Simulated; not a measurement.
# Collinear magnetic orders of MnF3

Wanted: the moments of MnF3 and the energy of each order that was tried.

Program: an electronic-structure code. Level of theory: r²SCAN with U = 2 eV on Mn d; plane-wave spin-polarised DFT, collinear, default PAW files, self-consistent single point. Results are calculated unless marked as measured.

**1. Starting point**

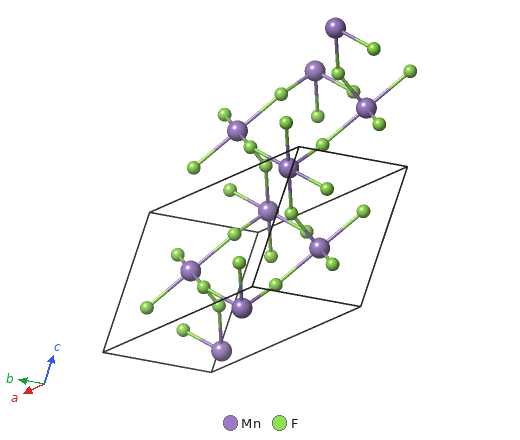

The starting structure, seen from a free direction (manganese light purple, fluorine green). 1×1×2 cells are drawn. This picture shows the conventional cell, with its axes. Some periodic images of atoms are drawn too.

**2. Run 1 (ferro ++)**

The first start has every moment pointing the same way.

File input.yaml:

```yaml
crystal:
  lattice:
    - [4.452, -2.5185, 0.0]
    - [4.452, 2.5185, 0.0]
    - [-3.1822884822, 0.0, 4.4775418357]
  atoms:
    - { symbol: Mn, position: [0.0, 0.5, 0.5], spin: 4.5 }
    - { symbol: Mn, position: [0.5, 0.0, 0.0], spin: 4.5 }
    - { symbol: F, position: [0.84, 0.768, 0.232] }
    - { symbol: F, position: [0.232, 0.16, 0.268] }
    - { symbol: F, position: [0.16, 0.232, 0.768] }
    - { symbol: F, position: [0.768, 0.84, 0.732] }
    - { symbol: F, position: [0.633, 0.367, 0.25] }
    - { symbol: F, position: [0.367, 0.633, 0.75] }
magnetization:
  spin_polarized: true
kpoints:
  mp_grid: { grid: [8, 8, 8] }
hamiltonian:
  xc: r2scan
  hubbard:
    sites: [{ species: Mn, l: d, u_eff: 2.0 }]
    projectors: ortho-atomic
scf:
  occupations: { method: fermi_dirac, width: 0.02 }
checkpoint:
  write: ground.run
  compress: false
  write_wavefunctions: false
  write_every: 100000
output:
  write_density: true
  write_potential: true
  elf: true
  volumetric_format: npy
```

Launch:

```console
$ dft run input.yaml --threads 4 --pin off --max-ram 8192MiB --backend cpu --events-out ev --progress --plain --runs-dir out
```

Numbers of over 12 decimals in the logs are rounded to 6 here.

What it wrote:

```text
Engine: dft, x86_64-unknown-linux-gnu
Pseudopotentials: kind: paw
Pseudopotential: Mn, paw, valence charge 15, recommended cutoff 500 eV (meta_gga), Mn.paw
Pseudopotential: F, paw, valence charge 7, recommended cutoff 500 eV (meta_gga), F.paw
Functional definition: r2SCAN
  parameter k0 = 0.174
  parameter k1 = 0.065
  parameter a1 = 4.9479
  exchange = r2scan_x(k0 = k0, k1 = k1, a1 = a1)
  correlation = r2scan_c
Crystal: 8 atoms, lattice volume = 100.408 Å³
Basis set: ecut = 500 eV, 2551 PW (Γ), exchange–correlation on 160×160×180 points (64 copies of the dense FFT grid, shifted against one another)
Bands: 49, of which v1, the nominal top of the filled ones, is band 36 counted from 1 (35 counted from 0)
Symmetry: 4 space group operations
Space group: C2/c (ITA 15), of the structure as read, at distance tolerance 4.6e-5 Å
Magnetic group: BNS 15.85 (UNI 92), of the structure as read, at distance tolerance 4.6e-5 Å
k-points: 150 of 512
Non-local potential: Mn, projectors of the file, l = 0: 3, l = 1: 2, l = 2: 3, l = 3: 1
Non-local potential: F, projectors of the file, l = 0: 2, l = 1: 2, l = 2: 1
PAW form: soft (Blöchl's): semilocal exchange-correlation on the pseudo side does not see the compensation charge
PAW frozen core: Mn, regenerated for the run's functional (the file was generated under x = pbe(κ = 0.804, μ = 0.219515), c = pbe(β = 0.066725))
PAW frozen core: F, regenerated for the run's functional (the file was generated under x = pbe(κ = 0.804, μ = 0.219515), c = pbe(β = 0.066725))
PAW one-centre angular grid: Mn, 590 points (default); XC on 160 Gauss nodes
PAW one-centre angular grid: F, 302 points (default); XC on 160 Gauss nodes
Initial density: superposition of atomic densities (chi_scale 0.1, normalization cell, long waves kept (reshape's long-wave potential 0.04 eV rms))
Starting moments: Σ|m| = 9 μB on 2 of 8 sites
Initial wavefunctions: pseudopotential atomic-orbital guess
Functional: x = r2scan, c = r2scan; τ floored in thin density (d = 2e-4 eV/Å³)
SCF iter   1: F=—  HF=-12683.164498 eV  |F-HF|=—  |Δ(HF+E_count)|=         —  Δρ=3.14e-1 (↑1.39e-1 ↓3.14e-1)  dr2=1.99e2  dr2_τ=9.40e-1  dr2_m=7.69e0  M=6.932 μB ∫|m|=6.950 μB  β_m=0.30  ethr=3.10e-3  ⟨swp⟩=6.2  Hψ=57908  notcnv=0
preconditioner: auto → Kerker (q_TF=auto, 2.581 Å⁻¹)  [metal: Δε(μ)=0.001 eV  Ē_g=15.423 eV  σ=0.020 eV  W_gap=0.01  n_scr=26 (ndim 8)  ℏωp=27.7 eV  f_vac=0.131  D(μ)=11.30/eV (n_scr^D=162)]
spin=Collinear: Kerker preconditioning applied to the charge; magnetization (m = ρ↑ − ρ↓) channel mixes plain (no charge-response kernel on spin).
SCF iter   2: F=—  HF=-12666.543607 eV  |F-HF|=—  |Δ(HF+E_count)|=    1.66e1  Δρ=5.45e-2 (↑5.44e-2 ↓5.45e-2)  dr2=4.33e0  dr2_τ=5.37e-1  dr2_m=7.14e-1  M=8.000 μB ∫|m|=8.280 μB  β_m=1.00  ethr=3.10e-3  ⟨swp⟩=4.0  Hψ=36441  notcnv=0  defer=1344  κ⁻¹=1.0e0(r=1)
SCF iter   3: F=—  HF=-12667.705842 eV  |F-HF|=—  |Δ(HF+E_count)|=    1.16e0  Δρ=3.05e-2 (↑3.05e-2 ↓2.56e-2)  dr2=1.61e0  dr2_τ=3.81e-2  dr2_m=2.59e-2  M=8.000 μB ∫|m|=8.310 μB  β_m=1.00  ethr=3.10e-3  ⟨swp⟩=3.0  Hψ=31486  notcnv=0  defer=1472  κ⁻¹=1.3e-3(r=2)
SCF iter   4: F=—  HF=-12669.407114 eV  |F-HF|=—  |Δ(HF+E_count)|=    1.70e0  Δρ=1.53e-2 (↑1.53e-2 ↓1.17e-2)  dr2=6.16e-1  dr2_τ=1.15e-2  dr2_m=1.58e-2  M=8.000 μB ∫|m|=8.353 μB  β_m=1.20  ethr=2.24e-3  ⟨swp⟩=3.0  Hψ=30378  notcnv=0  defer=1481
Mixer restart at iter 4: flushing history
spin-set hold released at iteration 4 (site moments contracting): the magnetisation degrees of freedom join the quasi-Newton model from the next iteration; the mixer history was flushed
SCF iter   5: F=—  HF=-12669.618766 eV  |F-HF|=—  |Δ(HF+E_count)|=   2.12e-1  Δρ=7.89e-3 (↑7.89e-3 ↓6.61e-3)  dr2=1.93e-1  dr2_τ=3.09e-3  dr2_m=7.52e-3  M=8.000 μB ∫|m|=8.322 μB  β_m=1.20  ethr=8.56e-4  ⟨swp⟩=2.6  Hψ=20935  notcnv=0  defer=1491  κ⁻¹=1.0e0(r=1)
SCF iter   6: F=—  HF=-12669.944583 eV  |F-HF|=—  |Δ(HF+E_count)|=   3.26e-1  Δρ=6.15e-3 (↑6.15e-3 ↓5.53e-3)  dr2=1.27e-1  dr2_τ=1.37e-3  dr2_m=4.05e-4  M=8.000 μB ∫|m|=8.285 μB  β_m=1.20  ethr=2.68e-4  ⟨swp⟩=2.0  Hψ=22221  notcnv=0  defer=1499  κ⁻¹=8.4e-2(r=2)
SCF iter   7: F=—  HF=-12670.113500 eV  |F-HF|=—  |Δ(HF+E_count)|=   1.69e-1  Δρ=4.65e-3 (↑4.65e-3 ↓3.69e-3)  dr2=6.78e-2  dr2_τ=6.23e-4  dr2_m=7.25e-4  M=8.000 μB ∫|m|=8.250 μB  β_m=1.20  ethr=1.77e-4  ⟨swp⟩=2.1  Hψ=21163  notcnv=0  defer=1499  κ⁻¹=4.3e-2(r=3)
SCF iter   8: F=—  HF=-12670.167884 eV  |F-HF|=—  |Δ(HF+E_count)|=   5.44e-2  Δρ=1.60e-3 (↑1.47e-3 ↓1.60e-3)  dr2=9.36e-3  dr2_τ=1.36e-4  dr2_m=5.06e-5  M=8.000 μB ∫|m|=8.194 μB  β_m=1.20  ethr=9.41e-5  ⟨swp⟩=2.9  Hψ=28331  notcnv=0  defer=1498  κ⁻¹=2.8e-3(r=4)
SCF iter   9: F=—  HF=-12670.175484 eV  |F-HF|=—  |Δ(HF+E_count)|=   7.60e-3  Δρ=1.07e-3 (↑1.07e-3 ↓1.03e-3)  dr2=5.06e-3  dr2_τ=6.38e-5  dr2_m=9.54e-6  M=8.000 μB ∫|m|=8.191 μB  β_m=1.20  ethr=1.30e-5  ⟨swp⟩=2.0  Hψ=16603  notcnv=0  defer=1501  κ⁻¹=1.9e-3(r=5)
SCF iter  10: F=—  HF=-12670.187098 eV  |F-HF|=—  |Δ(HF+E_count)|=   1.16e-2  Δρ=7.80e-4 (↑7.80e-4 ↓5.85e-4)  dr2=1.54e-3  dr2_τ=2.05e-5  dr2_m=2.15e-5  M=8.000 μB ∫|m|=8.188 μB  β_m=1.20  ethr=7.03e-6  ⟨swp⟩=2.0  Hψ=26396  notcnv=0  defer=1501  κ⁻¹=2.4e-4(r=6)
SCF iter  11: F=—  HF=-12670.187805 eV  |F-HF|=—  |Δ(HF+E_count)|=   7.06e-4  Δρ=4.95e-4 (↑4.95e-4 ↓4.48e-4)  dr2=6.46e-4  dr2_τ=1.13e-5  dr2_m=5.09e-6  M=8.000 μB ∫|m|=8.189 μB  β_m=1.20  ethr=2.14e-6  ⟨swp⟩=1.4  Hψ=13378  notcnv=0  defer=1501  κ⁻¹=2.0e-4(r=7)
SCF iter  12: F=—  HF=-12670.188128 eV  |F-HF|=—  |Δ(HF+E_count)|=   3.24e-4  Δρ=1.69e-4 (↑1.44e-4 ↓1.69e-4)  dr2=4.31e-5  dr2_τ=1.62e-6  dr2_m=6.60e-7  M=8.000 μB ∫|m|=8.192 μB  β_m=1.20  ethr=8.97e-7  ⟨swp⟩=2.0  Hψ=23369  notcnv=0  defer=1501  κ⁻¹=3.7e-5(r=8)
SCF iter  13: F=—  HF=-12670.188200 eV  |F-HF|=—  |Δ(HF+E_count)|=   7.23e-5  Δρ=1.33e-4 (↑1.33e-4 ↓1.22e-4)  dr2=2.88e-5  dr2_τ=8.50e-7  dr2_m=1.92e-7  M=8.000 μB ∫|m|=8.193 μB  β_m=1.20  ethr=5.99e-8  ⟨swp⟩=2.0  Hψ=20140  notcnv=0  defer=1501  κ⁻¹=3.5e-5(r=8)
SCF iter  14: F=—  HF=-12670.188254 eV  |F-HF|=—  |Δ(HF+E_count)|=   5.37e-5  Δρ=3.71e-5 (↑3.71e-5 ↓3.33e-5)  dr2=3.21e-6  dr2_τ=5.75e-8  dr2_m=3.71e-8  M=8.000 μB ∫|m|=8.194 μB  β_m=1.20  ethr=4.01e-8  ⟨swp⟩=2.0  Hψ=22887  notcnv=0  defer=1501  κ⁻¹=8.3e-6(r=8)
SCF iter  15: F=—  HF=-12670.188259 eV  |F-HF|=—  |Δ(HF+E_count)|=   5.02e-6  Δρ=2.72e-5 (↑2.65e-5 ↓2.72e-5)  dr2=1.24e-6  dr2_τ=3.71e-8  dr2_m=1.14e-8  M=8.000 μB ∫|m|=8.194 μB  β_m=1.20  ethr=4.46e-9  ⟨swp⟩=2.4  Hψ=23857  notcnv=0  defer=1501  κ⁻¹=5.4e-6(r=8)
SCF iter  16: F=—  HF=-12670.188267 eV  |F-HF|=—  |Δ(HF+E_count)|=   7.90e-6  Δρ=1.02e-5 (↑9.13e-6 ↓1.02e-5)  dr2=2.63e-7  dr2_τ=6.30e-9  dr2_m=3.90e-9  M=8.000 μB ∫|m|=8.194 μB  β_m=1.20  ethr=1.73e-9  ⟨swp⟩=2.0  Hψ=23789  notcnv=0  defer=1501  κ⁻¹=2.6e-5(r=8)
SCF iter  17: F=—  HF=-12670.188267 eV  |F-HF|=—  |Δ(HF+E_count)|=   4.09e-7  Δρ=6.85e-6 (↑6.85e-6 ↓6.60e-6)  dr2=1.19e-7  dr2_τ=2.77e-9  dr2_m=6.36e-10  M=8.000 μB ∫|m|=8.194 μB  β_m=1.20  ethr=1.39e-10  ⟨swp⟩=10.6  Hψ=59208  notcnv=0  κ⁻¹=6.5e-6(r=8)
SCF iter  18: F=-12670.188268 eV  HF=-12670.188268 eV  |F-HF|=3.97e-8  |Δ(HF+E_count)|=   1.15e-7  Δρ=2.79e-6 (↑2.79e-6 ↓2.52e-6)  dr2=1.89e-8  dr2_τ=4.35e-10  dr2_m=1.99e-10  M=8.000 μB ∫|m|=8.194 μB  ethr=1.39e-10  ⟨swp⟩=4.0  Hψ=39993  notcnv=0
SCF 1 converged in 18 iterations: F = -12670.188268 eV  dr2 = 1.89e-8
  greatest PAW one-centre occupation: 1.003 electrons in one spin orbital (limit 2), on the Mn atom at site 1 (counted from 0), in its partial waves of l = 1
this state was not tested for a lower state beside it, because the mixer in use, unlike msr1, does not test its closes by its own steps (another_mixer; see scf.mixing.algorithm and scf.lower_state_search)
SCF converged after 18 iterations
Magnetization: 8.0000 μB (40.0000 up, 32.0000 down)
Absolute magnetization: 8.2078 μB (∫|ρ↑−ρ↓|, with the PAW one-centre terms)
Spin contamination: 0.0637 ħ² per cell (⟨S²⟩ above its minimum at these occupations)
Per-site moments (μB) at R_I (Å): [(3.261974, 0.740280), (3.261974, 0.740280), (0.037185, 0.740280), (0.037185, 0.740280), (0.037185, 0.740280), (0.037185, 0.740280), (0.023373, 0.787697), (0.023373, 0.787697)]
Free energy (F): -12670.188268 eV
Harris-Foulkes:  -12670.188268 eV  (|F-HF|=3.97e-8)
Internal energy: -12670.188268 eV  (E = F + TS)
E sigma→0 (E₀):  -12670.188268 eV
Fermi energy:    4.019271 eV
--- Per-component energies (eV) ---
  E_band       = -1131.401442
  E_kinetic    = 1837.325244
  E_local      = -9217.854045  (includes V_loc(G=0)·N_el)
  E_nonlocal   = 930.437971
  E_hartree    = 3652.271453
  E_xc         = -689.031118
  E_vxc        = -1010.676120  (∫ρ·V_xc dr)
  E_hubbard    = 1.551300  (on-site DFT+U / exact-exchange correction)
  E_vhub       = -6.749757  (the Hubbard potential's part of the band-sum identity)
  E_paw        = -3838.852549  (= ΣΔE_a)
  E_vpaw       = -1040.847666  (= ΣTr[D̂ρ^β])
  E_aug_tail   = 0.006267  (compensation charges beyond the density's cutoff)
  E_vtau       = 72.417139  (kinetic-family band-sum trace: ∫τ·v_τ [+ j·A + Jᵃ·Aᵃ] dr)
  E_ewald      = -5345.288355
  E_core_change = -0.754435  (= ΣΔE_core)
  E_smearing   = -0.000000  (= −TS)
  E_closure    = -0.000000  (closes the sum)
  Σ components = -12670.188268   (vs F -12670.188268, Δ=0.00e0)
--- Band table (eV; the first three rows and the last of 300) ---
  k-point 0 ↑: bands = [... 32 lower, 0.7160, 0.7493, 1.0328, 1.4685, 1.4895, 1.8189, 2.5899, 2.6353, ... 9 higher]
  k-point 1 ↑: bands = [... 32 lower, 0.7610, 0.9663, 1.1789, 1.5137, 1.5375, 1.7895, 2.6193, 2.6447, ... 9 higher]
  k-point 2 ↑: bands = [... 32 lower, 1.0120, 1.2135, 1.3392, 1.6105, 1.6275, 1.7083, 2.7047, 2.7181, ... 9 higher]
  k-point 149 ↓: bands = [... 32 lower, 7.7014, 7.7014, 7.7821, 7.7821, 7.8088, 7.8088, 8.3922, 8.3922, ... 9 higher]
Occupation matrices written to <dir>
```

Elapsed: 61 s, on 4 threads of AMD EPYC 7B13 (Zen 3), shared host; peak memory 1.9 GiB.

The column dr2 measures how far the density is from self-consistency, as an energy; F and HF (Harris–Foulkes) agree once it is small.

Site moment by atom:

```
atom  site moment (μB)
 Mn1              3.26
 Mn2              3.26
  F3              0.04
  F4              0.04
  F5              0.04
  F6              0.04
  F7              0.02
  F8              0.02
```

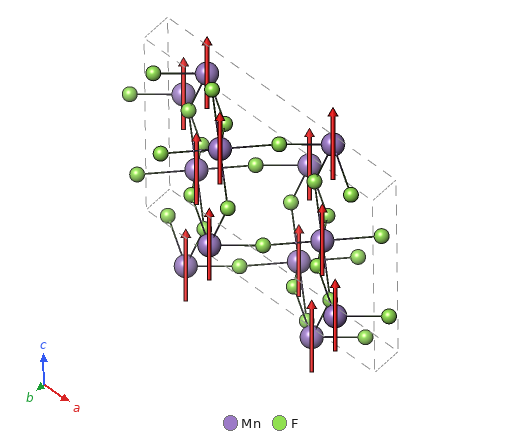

Site moment as arrows, the longest 3.26 μB. Up and down stand for the sign. Arrows give size and sign along the axis of quantisation, drawn up and down the page. 1×2×1 conventional cells are drawn. Some periodic images of atoms are drawn too.

The run ends ferromagnetic, with moments up to 3.26 μB.

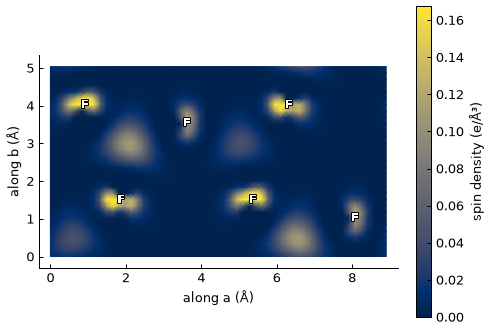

Spin density in the ab plane of the conventional cell at fractional z = 0.232, with atoms of F within 0.2 Å of it. The map starts off the cell's origin, so that atoms lie inside it.

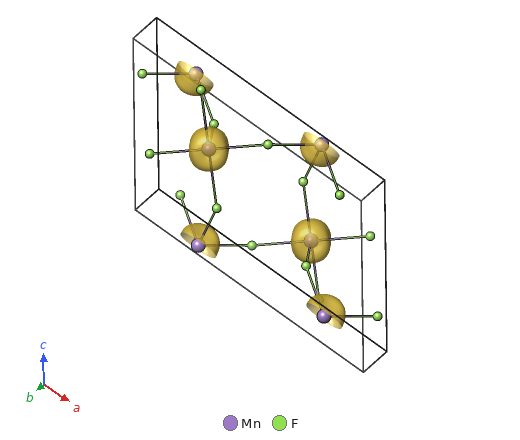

Surface of spin density = 0.69 e/Å³, which holds about 70 % of the integral of its size.

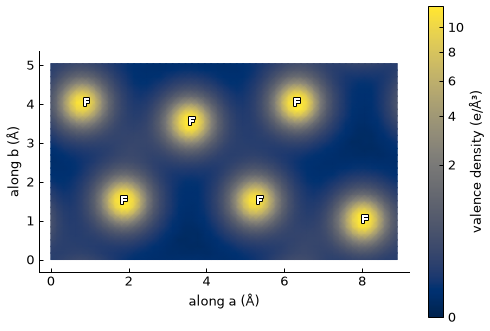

Valence density in the ab plane of the conventional cell at fractional z = 0.232, with atoms of F within 0.2 Å of it. It is the smooth field of the valence electrons, not physical close to the nuclei. The map starts off the cell's origin, so that atoms lie inside it. The colour scale is stretched toward low values.

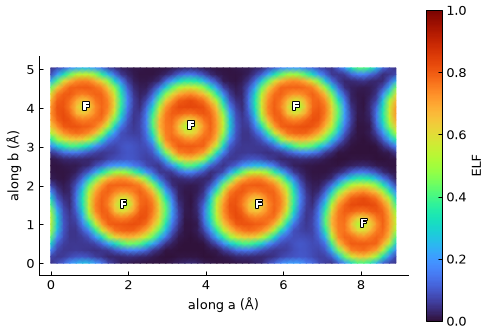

ELF in the ab plane of the conventional cell at fractional z = 0.232, with atoms of F within 0.2 Å of it. It is the smooth field of the valence electrons, not physical close to the nuclei. The map starts off the cell's origin, so that atoms lie inside it.

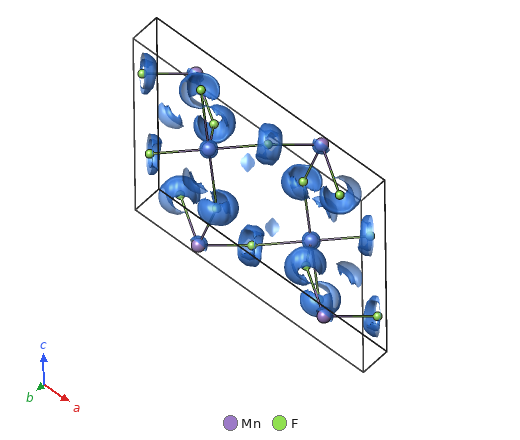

Surface of ELF = 0.8.

(Part 1 of 2 ends here.)

[Logs and program files are shortened in this print: banners, set-up blocks, solver, clock and traceback lines can be left out without a mark of their own.]

[Logs are printed without paths, hosts, clocks, repeated set-up lines and the standing remarks that a program may print on its own settings, such as how far it seeks lower states.]

[Hosts, paths, dates, database ids (printed as entryN), source tags and the programs' standing remarks are cut or masked in the printed files.]

[Where a cell is said to come from a database of computed structures, the database is the Materials Project.]
